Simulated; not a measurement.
Geometry relaxation, with input and output: Si4H11OF (part 1 of 3)

- system: Si4H11OF
- method: RKS PBE0-D4/def2-SVP

The input holds or restrains some coordinates. Figures and captions count atoms from 1; the log counts them from 0 in places.

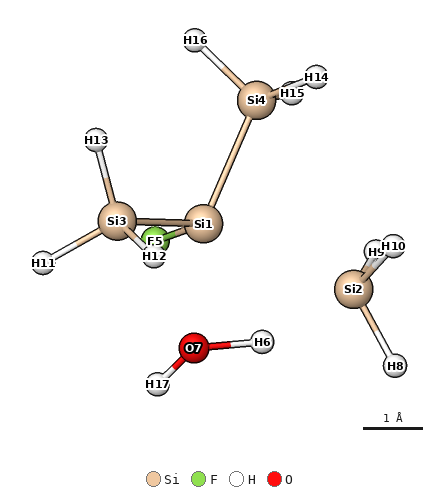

The input geometry (ball-and-stick view, seen at a tilt; atoms are numbered from 1 in the order of the input).

## The input
```yaml
crystal:
  periodic: [false, false, false]
  atoms:
    - {symbol: Si, position_ang: [-0.204900, 0.502200, -0.009000]}
    - {symbol: Si, position_ang: [1.412300, -1.419100, 1.250500]}
    - {symbol: Si, position_ang: [-0.406400, 1.161900, -2.230900]}
    - {symbol: Si, position_ang: [-2.095400, -0.615300, 0.824800]}
    - {symbol: F, position_ang: [-0.228100, 1.815700, 0.973100]}
    - {symbol: H, position_ang: [1.963300, 0.102900, 0.425800]}
    - {symbol: O, position_ang: [1.841100, 1.046900, -0.329000]}
    - {symbol: H, position_ang: [2.824400, -1.726000, 1.560600]}
    - {symbol: H, position_ang: [0.753600, -1.455800, 2.561100]}
    - {symbol: H, position_ang: [0.943700, -2.591400, 0.502300]}
    - {symbol: H, position_ang: [-0.011300, 2.549400, -2.501900]}
    - {symbol: H, position_ang: [0.421000, 0.314300, -3.093900]}
    - {symbol: H, position_ang: [-1.792800, 1.028900, -2.704600]}
    - {symbol: H, position_ang: [-2.170100, -1.979800, 0.298300]}
    - {symbol: H, position_ang: [-2.203500, -0.705000, 2.282600]}
    - {symbol: H, position_ang: [-3.314700, 0.071300, 0.380900]}
    - {symbol: H, position_ang: [2.267700, 1.899100, -0.190700]}
basis:
  gaussian: {orbitals: def2-SVP}
hamiltonian: {xc: pbe0, dispersion: d4}
relax: {f_tol: 0.04, max_steps: 150, escape_saddle: false, constraints: [{distance: [0, 6]}, {distance: [1, 5]}, {distance: [0, 1]}, {distance: [5, 6]}]}
```

Machine: 4 CPU threads and a GPU, shared host.

Launched with:
```bash
dft run in.yaml --threads 4 --pin off --events-out ev --progress --plain --max-ram 41984MiB --backend cuda --devices 0, --max-vram 37GiB
```

## Output
```
Functional definition: PBE0
  name "PBE0"
  cite "Adamo & Barone, J. Chem. Phys. 110, 6158 (1999) doi:10.1063/1.478522"
  cite "Perdew, Burke & Ernzerhof, Phys. Rev. Lett. 77, 3865 (1996) doi:10.1103/PhysRevLett.77.3865"
  parent pbe
  parameter a = 0.25
  parameter kappa = 0.804
  parameter beta = 0.06672455060314922
  exchange = (1 - a)*pbe_x(kappa = kappa, mu = beta*pi^2/3) + a*exact_x
  correlation = pbe_c(beta = beta)
1576 factors; integrals over basis functions are off by at most 5.5e-4 eV
mean field evaluation 1: about -36415.5359 eV, gradient 5.1e1 eV
mean field evaluation 2: about -36402.7998 eV, gradient 9.5e1 eV
mean field evaluation 4: about -36420.2988 eV, gradient 6.1e0 eV
mean field evaluation 8: about -36420.3689 eV, gradient 6.0e-2 eV
mean field evaluation 16: about -36420.3689 eV, gradient 2.2e-5 eV
mean field -36420.36888029 eV, -1338.4238697380 hartree, gradient 2.2e-5 eV, S^2 0.000000; 0 other end points of the search recorded, 0 dependent functions left out
the calculation of the forces begins
reference -36420.36891624 eV, -1338.4238710589 hartree; 42, 42 occupied and 113, 113 virtual orbitals, 1576 factors
relax step   1: F+E_penalty+E_count = -36420.77956018 eV  Δ(F+E_penalty+E_count) = +0.000e0 eV  max|allowed force component| = 8.025e-1 eV/Å  Δτ_max = 0.0000 Å  (26 SCF iters, accepted)
  distance Si 0 - O 6 held at 2.141311 Å   reaction = +8.7522e-1 eV/Å
  distance Si 1 - H 5 held at 1.816649 Å   reaction = -7.4213e-1 eV/Å
  distance Si 0 - Si 1 held at 2.809461 Å   reaction = +7.1112e-1 eV/Å
  distance H 5 - O 6 held at 1.214822 Å   reaction = +2.0166e0 eV/Å
these checks for a lower state are left out or cut short: starts, cluster_reference, orbital_swaps, neighbouring_geometries, increment
1576 factors; integrals over basis functions are off by at most 6.9e-4 eV
mean field -36420.64135034 eV, -1338.4338828276 hartree, gradient 1.9e-5 eV, S^2 0.000000; 0 other end points of the search recorded, 0 dependent functions left out
[... from here on the field's lines of each further geometry are left out, up to the last ...]
relax step   2: F+E_penalty+E_count = -36421.05551535 eV  Δ(F+E_penalty+E_count) = -2.760e-1 eV  max|allowed force component| = 5.653e-1 eV/Å  Δτ_max = 0.1914 Å  (30 SCF iters, accepted)
relax step   3: F+E_penalty+E_count = -36421.12961790 eV  Δ(F+E_penalty+E_count) = -7.410e-2 eV  max|allowed force component| = 5.164e-1 eV/Å  Δτ_max = 0.0943 Å  (25 SCF iters, accepted)
relax step   4: F+E_penalty+E_count = -36421.15929009 eV  Δ(F+E_penalty+E_count) = -2.967e-2 eV  max|allowed force component| = 6.268e-1 eV/Å  Δτ_max = 0.1341 Å  (29 SCF iters, accepted)
relax step   5: F+E_penalty+E_count = -36421.18784714 eV  Δ(F+E_penalty+E_count) = -2.856e-2 eV  max|allowed force component| = 2.668e-1 eV/Å  Δτ_max = 0.1541 Å  (28 SCF iters, accepted)
relax step   6: F+E_penalty+E_count = -36421.20285421 eV  Δ(F+E_penalty+E_count) = -1.501e-2 eV  max|allowed force component| = 5.154e-1 eV/Å  Δτ_max = 0.1345 Å  (25 SCF iters, accepted)
relax step   7: F+E_penalty+E_count = -36421.21517331 eV  Δ(F+E_penalty+E_count) = -1.232e-2 eV  max|allowed force component| = 2.515e-1 eV/Å  Δτ_max = 0.0762 Å  (25 SCF iters, accepted)
relax step   8: F+E_penalty+E_count = -36421.23095229 eV  Δ(F+E_penalty+E_count) = -1.578e-2 eV  max|allowed force component| = 1.447e-1 eV/Å  Δτ_max = 0.1948 Å  (28 SCF iters, accepted)
relax step   9: F+E_penalty+E_count = -36421.23010739 eV  Δ(F+E_penalty+E_count) = +8.449e-4 eV  max|allowed force component| = 2.223e-1 eV/Å  Δτ_max = 0.1523 Å  (25 SCF iters, rejected (line search))
relax step  10: F+E_penalty+E_count = -36421.23778927 eV  Δ(F+E_penalty+E_count) = -6.837e-3 eV  max|allowed force component| = 6.531e-2 eV/Å  Δτ_max = 0.0750 Å  (25 SCF iters, accepted)
relax step  11: F+E_penalty+E_count = -36421.24088745 eV  Δ(F+E_penalty+E_count) = -3.098e-3 eV  max|allowed force component| = 1.125e-1 eV/Å  Δτ_max = 0.0956 Å  (25 SCF iters, accepted)
relax step  12: F+E_penalty+E_count = -36421.24395831 eV  Δ(F+E_penalty+E_count) = -3.071e-3 eV  max|allowed force component| = 9.104e-2 eV/Å  Δτ_max = 0.0897 Å  (25 SCF iters, accepted)
relax step  13: F+E_penalty+E_count = -36421.24523510 eV  Δ(F+E_penalty+E_count) = -1.277e-3 eV  max|allowed force component| = 6.622e-2 eV/Å  Δτ_max = 0.0199 Å  (25 SCF iters, accepted)
relax step  14: F+E_penalty+E_count = -36421.24773557 eV  Δ(F+E_penalty+E_count) = -2.500e-3 eV  max|allowed force component| = 6.280e-2 eV/Å  Δτ_max = 0.0773 Å  (25 SCF iters, accepted)
relax step  15: F+E_penalty+E_count = -36421.24965952 eV  Δ(F+E_penalty+E_count) = -1.924e-3 eV  max|allowed force component| = 2.742e-1 eV/Å  Δτ_max = 0.1625 Å  (28 SCF iters, accepted)
relax step  16: F+E_penalty+E_count = -36421.25126328 eV  Δ(F+E_penalty+E_count) = -1.604e-3 eV  max|allowed force component| = 2.069e-1 eV/Å  Δτ_max = 0.0252 Å  (26 SCF iters, accepted)
relax step  17: F+E_penalty+E_count = -36421.25297016 eV  Δ(F+E_penalty+E_count) = -1.707e-3 eV  max|allowed force component| = 1.020e-1 eV/Å  Δτ_max = 0.0340 Å  (25 SCF iters, accepted)
relax step  18: F+E_penalty+E_count = -36421.25482116 eV  Δ(F+E_penalty+E_count) = -1.851e-3 eV  max|allowed force component| = 8.728e-2 eV/Å  Δτ_max = 0.0971 Å  (25 SCF iters, accepted)
relax step  19: F+E_penalty+E_count = -36421.25635349 eV  Δ(F+E_penalty+E_count) = -1.532e-3 eV  max|allowed force component| = 1.238e-1 eV/Å  Δτ_max = 0.0780 Å  (25 SCF iters, accepted)
relax step  20: F+E_penalty+E_count = -36421.25912476 eV  Δ(F+E_penalty+E_count) = -2.771e-3 eV  max|allowed force component| = 2.803e-1 eV/Å  Δτ_max = 0.1506 Å  (29 SCF iters, accepted)
relax step  21: F+E_penalty+E_count = -36421.26409048 eV  Δ(F+E_penalty+E_count) = -4.966e-3 eV  max|allowed force component| = 3.130e-1 eV/Å  Δτ_max = 0.0703 Å  (25 SCF iters, accepted)
relax step  22: F+E_penalty+E_count = -36421.27297964 eV  Δ(F+E_penalty+E_count) = -8.889e-3 eV  max|allowed force component| = 4.342e-1 eV/Å  Δτ_max = 0.1952 Å  (29 SCF iters, accepted)
relax step  23: F+E_penalty+E_count = -36421.27219346 eV  Δ(F+E_penalty+E_count) = +7.862e-4 eV  max|allowed force component| = 5.631e-1 eV/Å  Δτ_max = 0.1956 Å  (29 SCF iters, rejected (line search))
relax step  24: F+E_penalty+E_count = -36421.28757543 eV  Δ(F+E_penalty+E_count) = -1.460e-2 eV  max|allowed force component| = 2.628e-1 eV/Å  Δτ_max = 0.0950 Å  (25 SCF iters, accepted)
relax step  25: F+E_penalty+E_count = -36421.29655886 eV  Δ(F+E_penalty+E_count) = -8.983e-3 eV  max|allowed force component| = 2.357e-1 eV/Å  Δτ_max = 0.0956 Å  (26 SCF iters, accepted)
relax step  26: F+E_penalty+E_count = -36421.30656799 eV  Δ(F+E_penalty+E_count) = -1.001e-2 eV  max|allowed force component| = 3.636e-1 eV/Å  Δτ_max = 0.1450 Å  (26 SCF iters, accepted)
relax step  27: F+E_penalty+E_count = -36421.31177698 eV  Δ(F+E_penalty+E_count) = -5.209e-3 eV  max|allowed force component| = 3.919e-1 eV/Å  Δτ_max = 0.0816 Å  (25 SCF iters, accepted)
relax step  28: F+E_penalty+E_count = -36421.31755863 eV  Δ(F+E_penalty+E_count) = -5.782e-3 eV  max|allowed force component| = 2.992e-1 eV/Å  Δτ_max = 0.0796 Å  (26 SCF iters, accepted)
relax step  29: F+E_penalty+E_count = -36421.32114309 eV  Δ(F+E_penalty+E_count) = -3.584e-3 eV  max|allowed force component| = 7.199e-2 eV/Å  Δτ_max = 0.0555 Å  (26 SCF iters, accepted)
relax step  30: F+E_penalty+E_count = -36421.32204562 eV  Δ(F+E_penalty+E_count) = -9.025e-4 eV  max|allowed force component| = 7.180e-2 eV/Å  Δτ_max = 0.0298 Å  (25 SCF iters, accepted)
relax step  31: F+E_penalty+E_count = -36421.32226702 eV  Δ(F+E_penalty+E_count) = -2.214e-4 eV  max|allowed force component| = 4.737e-2 eV/Å  Δτ_max = 0.0107 Å  (24 SCF iters, accepted)
the calculation of the forces begins
reference -36420.89037119 eV, -1338.4430341750 hartree; 42, 42 occupied and 113, 113 virtual orbitals, 1576 factors
relax step  32: F+E_penalty+E_count = -36421.32247249 eV  Δ(F+E_penalty+E_count) = -2.055e-4 eV  max|allowed force component| = 1.753e-2 eV/Å  Δτ_max = 0.0091 Å  (23 SCF iters, accepted)
  distance Si 0 - O 6 held at 2.141311 Å   reaction = +1.8099e0 eV/Å
  distance Si 1 - H 5 held at 1.816649 Å   reaction = -4.8193e-1 eV/Å
  distance Si 0 - Si 1 held at 2.809461 Å   reaction = -1.8007e-2 eV/Å
  distance H 5 - O 6 held at 1.214822 Å   reaction = +6.4766e-1 eV/Å
1576 factors; integrals over basis functions are off by at most 5.0e-4 eV
mean field evaluation 192: about -36416.3298 eV, gradient 5.0e1 eV
```

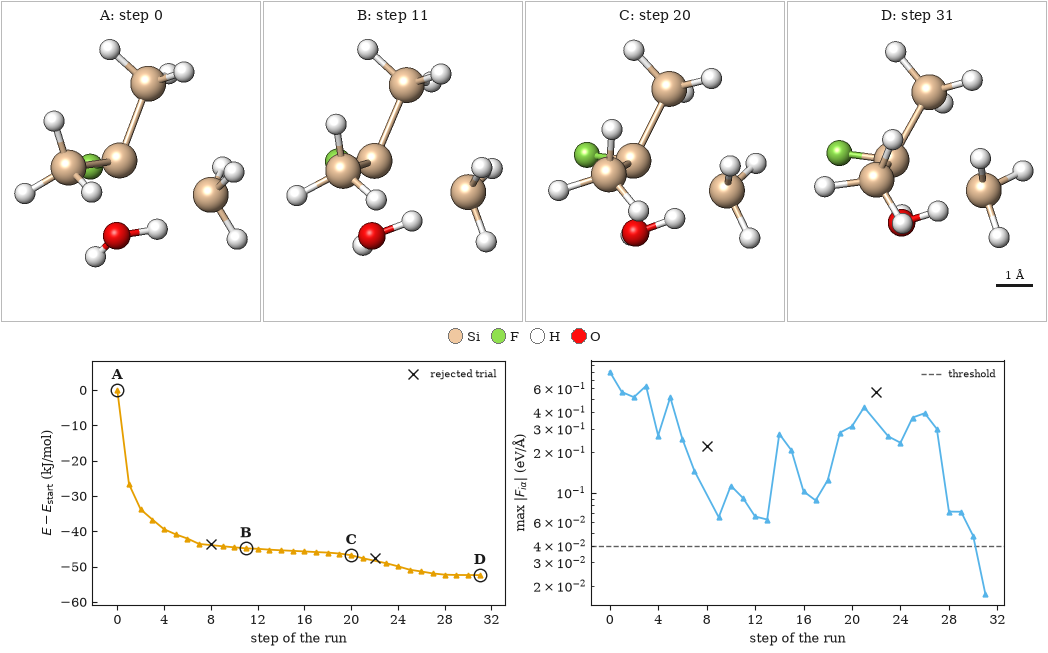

Frames of the restrained relaxation (ball-and-stick view, seen at a tilt) above the curves, on which the letters mark them (the first geometry is step 0 here and step 1 in the log).

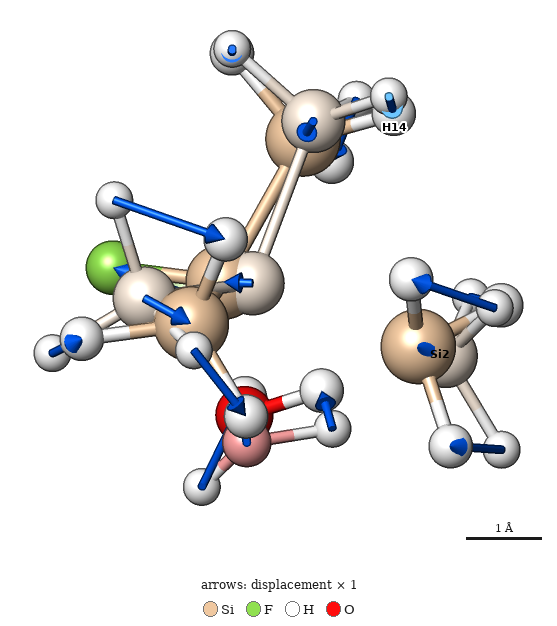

Start (faint) and end (solid) with the displacements as blue arrows, at true length (ball-and-stick view, seen at a tilt). The two geometries are laid on each other by the best rigid fit. After 31 geometry steps the energy has fallen by 52.4 kJ/mol. The largest force component left free by the constraints goes from 0.8 to 0.018 eV/Å. The line search rejected the trial steps at points 8, 22 (counted from 0) and went back. The atom that moves furthest after the best rigid fit is H17 (2.24 Å). By element the largest moves are H 2.24 Å, O 1.37 Å, F 1.27 Å, Si 0.95 Å. Distances before and after: Si2–H10 1.468 → 1.505 Å, Si2–H9 1.467 → 1.502 Å, Si4–H15 1.465 → 1.497 Å, Si4–H14 1.464 → 1.491 Å. Among the angles that change: Si3–Si1–Si4 113.8° → 127.7°, H6–O7–H17 123.6° → 111.2°, Si1–Si4–H15 116.2° → 106.2°. (Atoms are counted from 1 in the order of the input.)

```
mean field -36420.89033703 eV, -1338.4430329199 hartree, gradient 2.2e-5 eV, S^2 0.000000; 1 other end points of the search recorded, 0 dependent functions left out
the calculation of the forces begins
reference -36420.89037119 eV, -1338.4430341750 hartree; 42, 42 occupied and 113, 113 virtual orbitals, 1576 factors
Total energy: -36421.32250664 eV, -1338.4589148600 hartree
Atom 0 at    -0.306474     0.898983    -0.051459 Å, force     1.542979     0.498556     0.796346 eV/Å
Atom 1 at     1.158857    -1.468530     0.323713 Å, force    -0.071592    -0.472012    -0.129819 eV/Å
Atom 2 at     0.071717     0.546140    -2.339246 Å, force    -0.003250     0.002416     0.009349 eV/Å
Atom 3 at    -1.882534    -0.165043     1.322477 Å, force     0.002183     0.002508    -0.004832 eV/Å
Atom 4 at    -0.833550     2.455145     0.075997 Å, force    -0.003433    -0.006649    -0.002191 eV/Å
Atom 5 at     1.447454     0.256326     0.815443 Å, force     0.122593     1.101423     0.172953 eV/Å
Atom 6 at     1.528770     1.465809     0.895008 Å, force    -1.583580    -1.124294    -0.859942 eV/Å
Atom 7 at     2.547047    -1.772622    -0.161976 Å, force     0.000988    -0.000274    -0.000278 eV/Å
Atom 8 at     0.919025    -2.262710     1.575666 Å, force    -0.000304    -0.001552     0.000300 eV/Å
Atom 9 at     0.226847    -2.036518    -0.713006 Å, force     0.000309    -0.001523     0.000799 eV/Å
Atom 10 at    -0.100295     1.842012    -3.061439 Å, force    -0.000653     0.000030    -0.000525 eV/Å
Atom 11 at     1.444078     0.006651    -2.569450 Å, force     0.000091     0.000109     0.000622 eV/Å
Atom 12 at    -0.941280    -0.439979    -2.823083 Å, force     0.001284    -0.000726     0.000341 eV/Å
Atom 13 at    -1.936043    -1.634979     1.080694 Å, force    -0.000046    -0.000479     0.000910 eV/Å
Atom 14 at    -1.451617     0.096317     2.731565 Å, force     0.000083     0.000226     0.000696 eV/Å
Atom 15 at    -3.230377     0.441868     1.103680 Å, force     0.000270     0.000888    -0.000658 eV/Å
Atom 16 at     1.338275     1.771331     1.795417 Å, force    -0.007924     0.001352     0.015929 eV/Å
Dipole moment:    -0.126890     0.013294     0.175496 e Å
```

## Trajectory as extended XYZ (Å, eV, eV/Å), 32 frames, from step=1 to step=32
```
17
Properties=species:S:1:pos:R:3:forces:R:3 step=1 energy=-36420.77956
Si   -0.2049    0.5022   -0.0090    1.5812   0.5388   0.7580
Si    1.4123   -1.4191    1.2505   -0.7783  -0.2170  -0.1448
Si   -0.4064    1.1619   -2.2309   -0.2081  -0.3870  -0.1663
Si   -2.0954   -0.6153    0.8248    0.0489  -0.2233  -0.0804
F    -0.2281    1.8157    0.9731   -0.2796   0.1405   0.1379
H     1.9633    0.1029    0.4258   -0.2463   2.2997  -1.4809
O     1.8411    1.0469   -0.3290   -0.1647  -2.2416   0.6695
H     2.8244   -1.7260    1.5606    0.5949   0.1471  -0.0697
H     0.7536   -1.4558    2.5611   -0.3640   0.1258   0.4848
H     0.9437   -2.5914    0.5023   -0.2193  -0.4691  -0.3431
H    -0.0113    2.5494   -2.5019    0.2478   0.5226   0.2562
H     0.4210    0.3143   -3.0939    0.3305  -0.4054  -0.2672
H    -1.7928    1.0289   -2.7046   -0.5333  -0.0804  -0.1117
H    -2.1701   -1.9798    0.2983    0.0424  -0.5763  -0.2814
H    -2.2035   -0.7050    2.2826    0.2315   0.0600   0.5936
H    -3.3147    0.0713    0.3809   -0.3716   0.4264  -0.3147
H     2.2677    1.8991   -0.1907    0.0880   0.3391   0.3603
17
Properties=species:S:1:pos:R:3:forces:R:3 step=2 energy=-36421.05552
Si   -0.1597    0.6312    0.0645    0.7423  -0.4805  -0.1190
Si    1.3379   -1.4612    1.1922   -0.2929  -0.0344   0.2012
Si   -0.4435    1.0636   -2.2451    0.2380   0.2196   0.3154
Si   -2.0397   -0.6346    0.8041    0.1488   0.3657   0.2056
F    -0.3208    1.9814    0.9976    0.2301  -0.3020  -0.2388
H     1.8493    0.1053    0.4275    0.1809   1.8308  -1.2417
O     1.9024    1.0601   -0.3218   -0.6188  -0.7141   1.0242
H     2.8188   -1.6326    1.4428   -0.1024   0.0166  -0.0238
H     0.6611   -1.4344    2.5235    0.0092  -0.0504   0.0616
H     0.8799   -2.6663    0.4423   -0.0708   0.0263  -0.1170
H     0.0138    2.4869   -2.3538   -0.0429  -0.0294  -0.1386
H     0.4126    0.1961   -3.0966    0.0653  -0.0884  -0.0222
H    -1.8569    0.9524   -2.7081   -0.0865  -0.0194   0.0335
H    -2.1048   -2.0177    0.2605    0.0881  -0.0941  -0.0893
H    -2.0422   -0.6683    2.2949   -0.1064  -0.0768   0.0641
H    -3.2267    0.1321    0.3180   -0.1123  -0.0042  -0.0023
H     2.3182    1.9062   -0.0425   -0.2696  -0.5653   0.0872
17
Properties=species:S:1:pos:R:3:forces:R:3 step=3 energy=-36421.12962
Si   -0.1709    0.6028    0.0321    0.9551  -0.2439   0.3420
Si    1.3456   -1.4568    1.1945   -0.4739  -0.1573   0.0571
Si   -0.4168    1.0711   -2.2605    0.0785   0.0723   0.0781
Si   -2.0499   -0.6163    0.8365    0.0448   0.1586   0.0302
F    -0.2526    1.9406    0.9897    0.0142  -0.1462  -0.1588
H     1.8137    0.1021    0.3878    0.2421   1.9316  -1.1351
O     1.8850    1.0821   -0.3266   -0.4746  -0.9444   0.8529
H     2.8254   -1.6274    1.4335   -0.0793   0.0247  -0.0458
H     0.6744   -1.4489    2.5333    0.0194  -0.0204  -0.0222
H     0.8687   -2.6411    0.4136    0.0007   0.0275  -0.0026
H     0.0282    2.4948   -2.4137   -0.0293  -0.0750  -0.0305
H     0.4388    0.1844   -3.1019   -0.0022  -0.0269   0.0193
H    -1.8404    0.9453   -2.7036   -0.0006  -0.0130  -0.0040
H    -2.0784   -1.9990    0.2705    0.0107  -0.0076  -0.0188
H    -2.0801   -0.6786    2.3303   -0.0062  -0.0218  -0.0345
H    -3.2542    0.1328    0.3505   -0.0326  -0.0421   0.0157
H     2.2634    1.9124    0.0340   -0.2670  -0.5164   0.0570
```

Timing: the PBE0-D4/def2-SVP run behind this (17 atoms in its input) took 35 s on one NVIDIA H100 GPU, with 4 threads of AMD EPYC 7R13. The machine and GPU were shared with other jobs. The program was a development build.
